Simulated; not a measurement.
## Nudged elastic band, with input and output: Si₁₂O₂₄F (part 1 of 3)

Si₁₂O₂₄F (defect cell, 37 atoms in the cell), computed with DFT PBE-D3(BJ), scalar-relativistic, plane waves, PAW, PAW set soft_1, spin-polarised.

The structure derives from a Materials Project entry. It belongs to a series of runs on one base structure; here: band between the two ends. Figures and captions count atoms from 1; the log counts them from 0 in places.

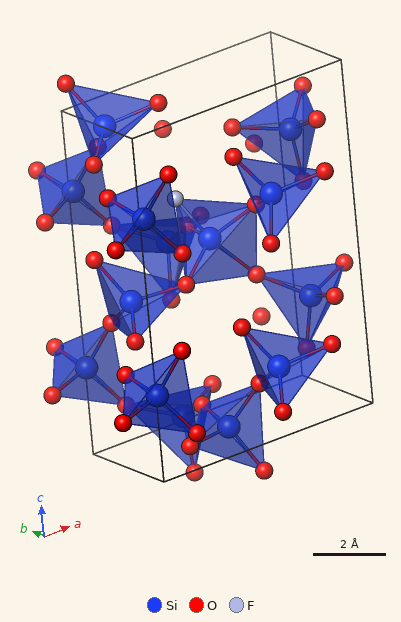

The input geometry (polyhedral view of the cell of the calculation, seen slightly off an axis; polyhedra are completed across the faces of the cell). An atom can appear more than once, as a periodic image.

**Input**
```yaml
crystal:
  lattice:
    - [-2.458279, 4.257864, 5.431625]
    - [4.916558, 0.0, 5.431625]
    - [4.916558, 8.515728, 0.0]
  atoms:
    - { symbol: Si, position: [0.40962293, 0.92642289, 0.02214364] }
    - { symbol: Si, position: [0.0070084, 0.00288545, 0.25015867] }
    - { symbol: Si, position: [0.06243735, 0.58471849, 0.97494198] }
    - { symbol: O, position: [0.57293095, 0.97390369, 0.07468901] }
    - { symbol: O, position: [0.5803479, 0.30515855, 0.12892154] }
    - { symbol: O, position: [0.18428898, 0.0351715, 0.09709718] }
    - { symbol: O, position: [0.2777849, 0.44887219, 1.00405512] }
    - { symbol: O, position: [0.93245227, 0.20125775, 0.31089384] }
    - { symbol: O, position: [0.90004242, 0.58071958, 0.13629051] }
    - { symbol: Si, position: [0.41740452, 0.94377921, 0.52658575] }
    - { symbol: Si, position: [0.02072908, 0.0020549, 0.76075894] }
    - { symbol: Si, position: [0.1071667, 0.5739316, 0.45429269] }
    - { symbol: O, position: [0.5974267, 0.99836947, 0.55743916] }
    - { symbol: O, position: [0.63698564, 0.29343948, 0.63810502], spin: 0.26 }
    - { symbol: O, position: [0.20107466, 0.05496094, 0.61531967] }
    - { symbol: O, position: [0.33881745, 0.48088639, 0.45794153] }
    - { symbol: O, position: [0.92375123, 0.19575899, 0.82817524] }
    - { symbol: O, position: [0.94505938, 0.5436861, 0.61538288] }
    - { symbol: Si, position: [0.89572214, 0.43424169, 0.30175244] }
    - { symbol: Si, position: [0.47132461, 0.49085581, 0.56089408] }
    - { symbol: Si, position: [0.60205589, 0.06605947, 0.19254331] }
    - { symbol: O, position: [0.07162178, 0.45705998, 0.35534886] }
    - { symbol: O, position: [0.08113701, 0.81241205, 0.37868562] }
    - { symbol: O, position: [0.67845383, 0.512033, 0.40732373], spin: 0.25 }
    - { symbol: O, position: [0.82482979, 0.96230294, 0.21488225] }
    - { symbol: O, position: [0.43728749, 0.7080704, 0.58870552] }
    - { symbol: O, position: [0.43360813, 0.02113571, 0.34889456] }
    - { symbol: Si, position: [0.87404163, 0.43807509, 0.79087295] }
    - { symbol: Si, position: [0.47865541, 0.49208012, 0.01091554] }
    - { symbol: Si, position: [0.63689175, 0.05283014, 0.68956647] }
    - { symbol: O, position: [-0.03140071, 0.49799154, 0.89125327] }
    - { symbol: O, position: [0.09255447, 0.80966206, 0.88959177] }
    - { symbol: O, position: [0.63242245, 0.52057378, 0.84527539] }
    - { symbol: O, position: [0.85863213, 0.94231576, 0.71212463] }
    - { symbol: O, position: [0.42687703, 0.68818251, 0.07137077] }
    - { symbol: O, position: [0.46222846, 0.00467327, 0.84042787] }
    - { symbol: F, position: [0.30477303, 0.4151589, 0.72105019], spin: 0.08 }
magnetization:
  spin_polarized: true
basis:
  ecutwfc: 420.0
kpoints:
  mp_grid: { grid: [2, 2, 1] }
hamiltonian:
  xc: pbe
  dispersion: d3bj
  pseudopotentials: { kind: paw, paw: { folder: soft_1 } }
scf:
  occupations: { method: gaussian, width: 0.05 }
  lower_state_search: "off"
neb:
  images: 5
  f_tol: 0.05
  initial_path: idpp
  max_iterations: 45
  spring: 2.0
  final_atoms:
    - { symbol: Si, position: [0.40290097, 0.92924608, 0.03864638] }
    - { symbol: Si, position: [-0.00150114, 0.00361316, 0.26168525] }
    - { symbol: Si, position: [0.1108944, 0.57285993, 0.95532021] }
    - { symbol: O, position: [0.56976016, 1.00527792, 0.06563275] }
    - { symbol: O, position: [0.58817048, 0.30931354, 0.14464516] }
    - { symbol: O, position: [0.17842326, 0.04141389, 0.11199982] }
    - { symbol: O, position: [0.33978454, 0.49744932, 0.96750799] }
    - { symbol: O, position: [0.91710455, 0.19950555, 0.32664643] }
    - { symbol: O, position: [0.95081966, 0.54748241, 0.11689396] }
    - { symbol: Si, position: [0.3780396, 0.93243182, 0.52625896] }
    - { symbol: Si, position: [-0.01546845, 0.01483665, 0.75318084] }
    - { symbol: Si, position: [0.11713075, 0.5711581, 0.45470086] }
    - { symbol: O, position: [0.56323754, 0.94101405, 0.57999794] }
    - { symbol: O, position: [0.46889376, 0.28284923, 0.64578505] }
    - { symbol: O, position: [0.16669113, 0.0618952, 0.60603947] }
    - { symbol: O, position: [0.35700543, 0.46681549, 0.44214893] }
    - { symbol: O, position: [0.91293962, 0.19693087, 0.832341] }
    - { symbol: O, position: [0.99340256, 0.53818862, 0.62638868] }
    - { symbol: Si, position: [0.90169506, 0.43693631, 0.29239644] }
    - { symbol: Si, position: [0.51461559, 0.49990284, 0.53109788] }
    - { symbol: Si, position: [0.60034506, 0.07211361, 0.19682376] }
    - { symbol: O, position: [0.06049191, 0.46116761, 0.36268225] }
    - { symbol: O, position: [0.08276366, 0.81026691, 0.38427983] }
    - { symbol: O, position: [0.67603838, 0.54566767, 0.36599094] }
    - { symbol: O, position: [0.8201905, 0.95722081, 0.2244937] }
    - { symbol: O, position: [0.36005844, 0.70410962, 0.57512229] }
    - { symbol: O, position: [0.42307198, 0.02279913, 0.3464116] }
    - { symbol: Si, position: [0.92151695, 0.42677378, 0.80024676] }
    - { symbol: Si, position: [0.51813001, 0.51160319, 0.02314161] }
    - { symbol: Si, position: [0.57295259, 0.04467752, 0.69819613] }
    - { symbol: O, position: [0.09055571, 0.42603332, 0.8729412] }
    - { symbol: O, position: [0.05811211, 0.80744714, 0.86905336] }
    - { symbol: O, position: [0.7066139, 0.55281939, 0.88015333] }
    - { symbol: O, position: [0.80221762, 1.0020042, 0.70016559] }
    - { symbol: O, position: [0.43622243, 0.6894324, 0.10837893] }
    - { symbol: O, position: [0.43016548, -0.02883231, 0.86119158] }
    - { symbol: F, position: [0.6761688, 0.47471786, 0.62546719] }
  order_check: true
```

Launched with:
```bash
dft run input.yaml --threads 4 --pin off --max-ram 10240MiB --backend cpu --events-out ev --progress --plain --runs-dir out
```

**Output**
```
Warning: neb: disabling space-group detection — the band's intermediate images generally break the endpoint symmetry, so no spatial operation reduces the k-mesh or symmetrises the density, except that a semilocal band can use its path's symmetry ahead of convergence; time reversal is kept, so that k and −k are solved as one point where they differ and the mesh holds both, and exact exchange and, on two spinor components, a DFT+U term hold to it where the run has them: on two components no moment then forms, and a state that bears one, which a typed moment (crystal.atoms[].spin; refused beside efield: under a hybrid functional) reaches, can lie lower, under hf by electronvolts; crystal.symmetry.detect: false (a key that needs symmetry detection or time reversal refuses this as the deck is read) with time_reversal: false beside it drops time reversal too
Engine: dft, aarch64-unknown-linux-gnu
Pseudopotentials: kind: paw
Pseudopotential: Si, paw, valence charge 4, recommended cutoff 420 eV (normal), [file]
Pseudopotential: O, paw, valence charge 6, recommended cutoff 420 eV (normal), [file]
Pseudopotential: F, paw, valence charge 7, recommended cutoff 420 eV (normal), [file]
Functional definition: PBE
  parameter kappa = 0.804
  parameter beta = 0.06672455060314922
  exchange = pbe_x(kappa = kappa, mu = beta*pi^2/3)
  correlation = pbe_c(beta = beta)
parallel-image band execution: 4 concurrent image workers
NEB image 0
Crystal: 37 atoms, lattice volume = 454.823 Å³
Basis set: ecut = 420 eV, 8879 PW (Γ), exchange–correlation on 100×100×144 points (8 copies of the dense FFT grid, shifted against one another)
Bands: 137, of which v1, the nominal top of the filled ones, is band 100 counted from 1 (99 counted from 0)
Symmetry: 1 space group operations
k-points: 4
Non-local potential: Si, projectors of the file, l = 0: 2, l = 1: 2, l = 2: 1
Non-local potential: O, projectors of the file, l = 0: 2, l = 1: 2, l = 2: 1
Non-local potential: F, projectors of the file, l = 0: 2, l = 1: 2, l = 2: 1
PAW form: soft (Blöchl's): semilocal exchange-correlation on the pseudo side does not see the compensation charge
PAW one-centre angular grid: Si, 110 points (default); XC on 64 Gauss nodes
PAW one-centre angular grid: O, 110 points (default); XC on 64 Gauss nodes
PAW one-centre angular grid: F, 110 points (default); XC on 64 Gauss nodes
Initial density: superposition of atomic densities (chi_scale 0.1, normalization cell, long waves kept (reshape's long-wave potential 0.41 eV rms))
Starting moments: Σ|m| = 0.59 μB on 3 of 37 sites
Initial wavefunctions: pseudopotential atomic-orbital guess
Functional: x = pbe(κ = 0.804, μ = 0.2195149727645171), c = pbe(β = 0.06672455060314922)
SCF iter   1: F=—  HF=-22123.707880 eV  |F-HF|=—  |Δ(HF+E_count)|=         —  Δρ=8.31e-2 (↑6.99e-2 ↓8.31e-2)  dr2=9.81e1  dr2_m=1.17e0  M=0.918 μB ∫|m|=0.992 μB  β_m=0.30  ethr=3.10e-3  ⟨swp⟩=6.0  Hψ=4898  notcnv=0  defer=84
preconditioner: auto → Resta (q_TF=auto, 2.377 Å⁻¹)  ε∞=2.9  [insulator: Δε(μ)=0.110 eV  Ē_g=17.837 eV  σ=0.050 eV  W_gap=0.88  n_scr=102 (ndim 8)  ℏωp=24.6 eV  f_vac=0.010  D(μ)=4.92/eV (n_scr^D=18)  ε∞_Penn≈2.9]
spin=Collinear: Resta preconditioning applied to the charge; magnetization (m = ρ↑ − ρ↓) channel mixes plain (no charge-response kernel on spin).
SCF iter   2: F=—  HF=-22102.352224 eV  |F-HF|=—  |Δ(HF+E_count)|=    2.14e1  Δρ=3.54e-2 (↑3.14e-2 ↓3.54e-2)  dr2=1.74e1  dr2_m=3.27e-1  M=1.000 μB ∫|m|=1.036 μB  β_m=0.30  ethr=3.10e-3  ⟨swp⟩=3.0  Hψ=2170  notcnv=0  defer=258
SCF iter   3: F=—  HF=-22098.955582 eV  |F-HF|=—  |Δ(HF+E_count)|=    3.40e0  Δρ=1.79e-2 (↑1.72e-2 ↓1.79e-2)  dr2=3.73e0  dr2_m=5.84e-2  M=0.998 μB ∫|m|=1.041 μB  β_m=0.30  ethr=3.10e-3  ⟨swp⟩=2.8  Hψ=2109  notcnv=0  defer=258
SCF iter   4: F=—  HF=-22098.657635 eV  |F-HF|=—  |Δ(HF+E_count)|=   2.98e-1  Δρ=1.37e-2 (↑1.15e-2 ↓1.37e-2)  dr2=1.15e0  dr2_m=8.88e-2  M=1.000 μB ∫|m|=1.050 μB  β_m=0.30  ethr=1.88e-3  ⟨swp⟩=2.0  Hψ=1304  notcnv=0  defer=258
SCF iter   5: F=—  HF=-22098.689904 eV  |F-HF|=—  |Δ(HF+E_count)|=   3.23e-2  Δρ=4.68e-3 (↑4.57e-3 ↓4.68e-3)  dr2=2.02e-1  dr2_m=2.48e-2  M=0.996 μB ∫|m|=1.052 μB  β_m=0.30  ethr=5.76e-4  ⟨swp⟩=2.2  Hψ=1679  notcnv=0  defer=258
SCF iter   6: F=—  HF=-22098.718224 eV  |F-HF|=—  |Δ(HF+E_count)|=   2.83e-2  Δρ=4.22e-3 (↑2.62e-3 ↓4.22e-3)  dr2=5.93e-2  dr2_m=3.75e-2  M=0.999 μB ∫|m|=1.063 μB  β_m=0.30  ethr=1.02e-4  ⟨swp⟩=2.2  Hψ=1486  notcnv=0  defer=258
SCF iter   7: F=—  HF=-22098.735222 eV  |F-HF|=—  |Δ(HF+E_count)|=   1.70e-2  Δρ=2.29e-3 (↑2.12e-3 ↓2.29e-3)  dr2=1.32e-2  dr2_m=1.63e-2  M=0.999 μB ∫|m|=1.067 μB  β_m=0.30  ethr=2.98e-5  ⟨swp⟩=1.6  Hψ=1226  notcnv=0  defer=258
SCF iter   8: F=—  HF=-22098.752408 eV  |F-HF|=—  |Δ(HF+E_count)|=   1.72e-2  Δρ=1.55e-3 (↑1.55e-3 ↓1.22e-3)  dr2=6.01e-3  dr2_m=6.54e-3  M=0.998 μB ∫|m|=1.069 μB  β_m=0.30  ethr=6.65e-6  ⟨swp⟩=2.0  Hψ=1782  notcnv=0  defer=258
Mixer restart at iter 8: flushing history
spin-set hold released at iteration 8 (site moments contracting): the magnetisation degrees of freedom join the quasi-Newton model from the next iteration; the mixer history was flushed
SCF iter   9: F=—  HF=-22098.754570 eV  |F-HF|=—  |Δ(HF+E_count)|=   2.16e-3  Δρ=1.45e-3 (↑1.07e-3 ↓1.45e-3)  dr2=2.66e-3  dr2_m=6.21e-3  M=1.000 μB ∫|m|=1.075 μB  β_m=0.47  ethr=3.02e-6  ⟨swp⟩=2.2  Hψ=1361  notcnv=0  defer=258
SCF iter  10: F=—  HF=-22098.757078 eV  |F-HF|=—  |Δ(HF+E_count)|=   2.51e-3  Δρ=7.44e-4 (↑7.44e-4 ↓6.52e-4)  dr2=5.35e-4  dr2_m=1.86e-3  M=1.000 μB ∫|m|=1.079 μB  β_m=0.68  ethr=1.34e-6  ⟨swp⟩=2.0  Hψ=1590  notcnv=0  defer=258
SCF iter  11: F=—  HF=-22098.758972 eV  |F-HF|=—  |Δ(HF+E_count)|=   1.89e-3  Δρ=6.04e-4 (↑2.46e-4 ↓6.04e-4)  dr2=1.73e-3  dr2_m=4.79e-4  M=1.000 μB ∫|m|=1.085 μB  β_m=0.53  ethr=2.69e-7  ⟨swp⟩=2.5  Hψ=1640  notcnv=0  defer=258
SCF iter  12: F=—  HF=-22098.758921 eV  |F-HF|=—  |Δ(HF+E_count)|=   5.09e-5  Δρ=1.07e-4 (↑5.38e-5 ↓1.07e-4)  dr2=9.35e-5  dr2_m=1.10e-5  M=1.000 μB ∫|m|=1.087 μB  β_m=0.55  ethr=2.69e-7  ⟨swp⟩=2.0  Hψ=1634  notcnv=0  defer=258
SCF iter  13: F=—  HF=-22098.758559 eV  |F-HF|=—  |Δ(HF+E_count)|=   3.63e-4  Δρ=8.10e-5 (↑3.42e-5 ↓8.10e-5)  dr2=5.59e-5  dr2_m=5.30e-6  M=1.000 μB ∫|m|=1.087 μB  β_m=0.49  ethr=4.70e-8  ⟨swp⟩=2.0  Hψ=1587  notcnv=0  defer=258
SCF iter  14: F=—  HF=-22098.758560 eV  |F-HF|=—  |Δ(HF+E_count)|=   1.07e-6  Δρ=3.10e-5 (↑1.86e-5 ↓3.10e-5)  dr2=9.38e-6  dr2_m=8.58e-7  M=1.000 μB ∫|m|=1.087 μB  β_m=0.67  ethr=2.81e-8  ⟨swp⟩=1.0  Hψ=838  notcnv=0  defer=258
SCF iter  15: F=—  HF=-22098.758563 eV  |F-HF|=—  |Δ(HF+E_count)|=   3.14e-6  Δρ=1.21e-5 (↑9.53e-6 ↓1.21e-5)  dr2=1.46e-6  dr2_m=1.10e-7  M=1.000 μB ∫|m|=1.087 μB  β_m=0.60  ethr=4.71e-9  ⟨swp⟩=2.1  Hψ=1252  notcnv=0  defer=258
iter 16 did not close the SCF: its close was put off for a magnetic moment that had not settled (scf_convergence_deferred on its scf_iter line)
SCF iter  16: F=-22098.758563 eV  HF=-22098.758563 eV  |F-HF|=7.04e-8  |Δ(HF+E_count)|=   5.78e-7  Δρ=2.62e-6 (↑1.62e-6 ↓2.62e-6)  dr2=6.55e-8  dr2_m=6.60e-9  M=1.000 μB ∫|m|=1.088 μB  β_m=0.71  ethr=5.03e-11  ⟨swp⟩=3.0  Hψ=4128  notcnv=0
iter 17 did not close the SCF: its close was put off for a magnetic moment that had not settled (scf_convergence_deferred on its scf_iter line)
SCF iter  17: F=-22098.758563 eV  HF=-22098.758563 eV  |F-HF|=1.49e-8  |Δ(HF+E_count)|=   9.28e-8  Δρ=1.93e-6 (↑9.37e-7 ↓1.93e-6)  dr2=2.87e-8  dr2_m=2.25e-9  M=1.000 μB ∫|m|=1.088 μB  β_m=0.63  ethr=3.29e-11  ⟨swp⟩=2.0  Hψ=3328  notcnv=0
SCF iter  18: F=-22098.758563 eV  HF=-22098.758563 eV  |F-HF|=3.35e-9  |Δ(HF+E_count)|=   2.08e-9  Δρ=1.02e-6 (↑3.96e-7 ↓1.02e-6)  dr2=7.39e-9  dr2_m=8.58e-10  M=1.000 μB ∫|m|=1.088 μB  ethr=1.44e-11  ⟨swp⟩=2.0  Hψ=3258  notcnv=0
SCF 1 converged in 18 iterations: F = -22098.758563 eV  dr2 = 7.39e-9
  greatest PAW one-centre occupation: 0.933 electrons in one spin orbital (limit 2), on the F atom at site 36 (counted from 0), in its partial waves of l = 0
NSCF: frozen V_eff on 4 k-points
NEB image 6
Initial density: superposition of atomic densities (chi_scale 0.1, normalization cell, long waves kept (reshape's long-wave potential 0.45 eV rms))
SCF iter   1: F=—  HF=-22123.652984 eV  |F-HF|=—  |Δ(HF+E_count)|=         —  Δρ=8.32e-2 (↑7.00e-2 ↓8.32e-2)  dr2=9.87e1  dr2_m=1.16e0  M=0.904 μB ∫|m|=0.971 μB  β_m=0.30  ethr=3.10e-3  ⟨swp⟩=6.0  Hψ=4896  notcnv=0  defer=85
[...]
preconditioner: auto → Resta (q_TF=auto, 2.377 Å⁻¹)  ε∞=2.9  [insulator: Δε(μ)=0.096 eV  Ē_g=17.850 eV  σ=0.050 eV  W_gap=0.82  n_scr=102 (ndim 8)  ℏωp=24.6 eV  f_vac=0.008  D(μ)=5.23/eV (n_scr^D=22)  ε∞_Penn≈2.9]
spin=Collinear: Resta preconditioning applied to the charge; magnetization (m = ρ↑ − ρ↓) channel mixes plain (no charge-response kernel on spin).
Mixer restart at iter 10: flushing history
spin-set hold released at iteration 10 (site moments contracting): the magnetisation degrees of freedom join the quasi-Newton model from the next iteration; the mixer history was flushed
  greatest PAW one-centre occupation: 0.932 electrons in one spin orbital (limit 2), on the F atom at site 36 (counted from 0), in its partial waves of l = 0
NSCF: frozen V_eff on 4 k-points
NEB end point (image 0): max|allowed force component| = 2.055e-2 eV/Å (the criterion of neb.relax_end_points is 1.000e-2)
NEB end point (image 6): max|allowed force component| = 1.369e-2 eV/Å (the criterion of neb.relax_end_points is 1.000e-2)
NEB image 5
Initial density: handed on by an earlier stage of this run
Starting moments: Σ|m| = 0.59 μB on 3 of 37 sites; this step starts from the density that it was given
Initial wavefunctions: those handed on with the density
preconditioner: auto → Resta (q_TF=auto, 2.377 Å⁻¹)  ε∞=3.1  [insulator: Δε(μ)=0.433 eV  Ē_g=16.930 eV  σ=0.050 eV  W_gap=1.00  n_scr=102 (ndim 8)  ℏωp=24.6 eV  f_vac=0.101  D(μ)=0.00/eV (n_scr^D=0)  ε∞_Penn≈3.1]
spin=Collinear: Resta preconditioning applied to the charge; magnetization (m = ρ↑ − ρ↓) channel mixes plain (no charge-response kernel on spin).
  greatest PAW one-centre occupation: 0.935 electrons in one spin orbital (limit 2), on the F atom at site 36 (counted from 0), in its partial waves of l = 0
NEB image 1
preconditioner: auto → Resta (q_TF=auto, 2.377 Å⁻¹)  ε∞=3.1  [insulator: Δε(μ)=0.473 eV  Ē_g=16.912 eV  σ=0.050 eV  W_gap=1.00  n_scr=102 (ndim 8)  ℏωp=24.6 eV  f_vac=0.100  D(μ)=0.00/eV (n_scr^D=0)  ε∞_Penn≈3.1]
spin=Collinear: Resta preconditioning applied to the charge; magnetization (m = ρ↑ − ρ↓) channel mixes plain (no charge-response kernel on spin).
  greatest PAW one-centre occupation: 0.936 electrons in one spin orbital (limit 2), on the F atom at site 36 (counted from 0), in its partial waves of l = 0
NEB image 4
preconditioner: auto → Resta (q_TF=auto, 2.377 Å⁻¹)  ε∞=3.1  [insulator: Δε(μ)=0.654 eV  Ē_g=16.929 eV  σ=0.050 eV  W_gap=1.00  n_scr=102 (ndim 8)  ℏωp=24.6 eV  f_vac=0.103  D(μ)=0.00/eV (n_scr^D=0)  ε∞_Penn≈3.1]
spin=Collinear: Resta preconditioning applied to the charge; magnetization (m = ρ↑ − ρ↓) channel mixes plain (no charge-response kernel on spin).
  greatest PAW one-centre occupation: 0.939 electrons in one spin orbital (limit 2), on the F atom at site 36 (counted from 0), in its partial waves of l = 0
NEB image 2
preconditioner: auto → Resta (q_TF=auto, 2.377 Å⁻¹)  ε∞=3.1  [insulator: Δε(μ)=0.760 eV  Ē_g=16.918 eV  σ=0.050 eV  W_gap=1.00  n_scr=102 (ndim 8)  ℏωp=24.6 eV  f_vac=0.103  D(μ)=0.00/eV (n_scr^D=0)  ε∞_Penn≈3.1]
spin=Collinear: Resta preconditioning applied to the charge; magnetization (m = ρ↑ − ρ↓) channel mixes plain (no charge-response kernel on spin).
  greatest PAW one-centre occupation: 0.940 electrons in one spin orbital (limit 2), on the F atom at site 36 (counted from 0), in its partial waves of l = 0
```

Time and hardware: the PBE-D3(BJ) path search behind this (37 atoms in its input) took 75 min of wall time on 4 threads of Arm Neoverse N1, with a peak memory of 4.5 GiB. The host was shared, and the program was a development build.
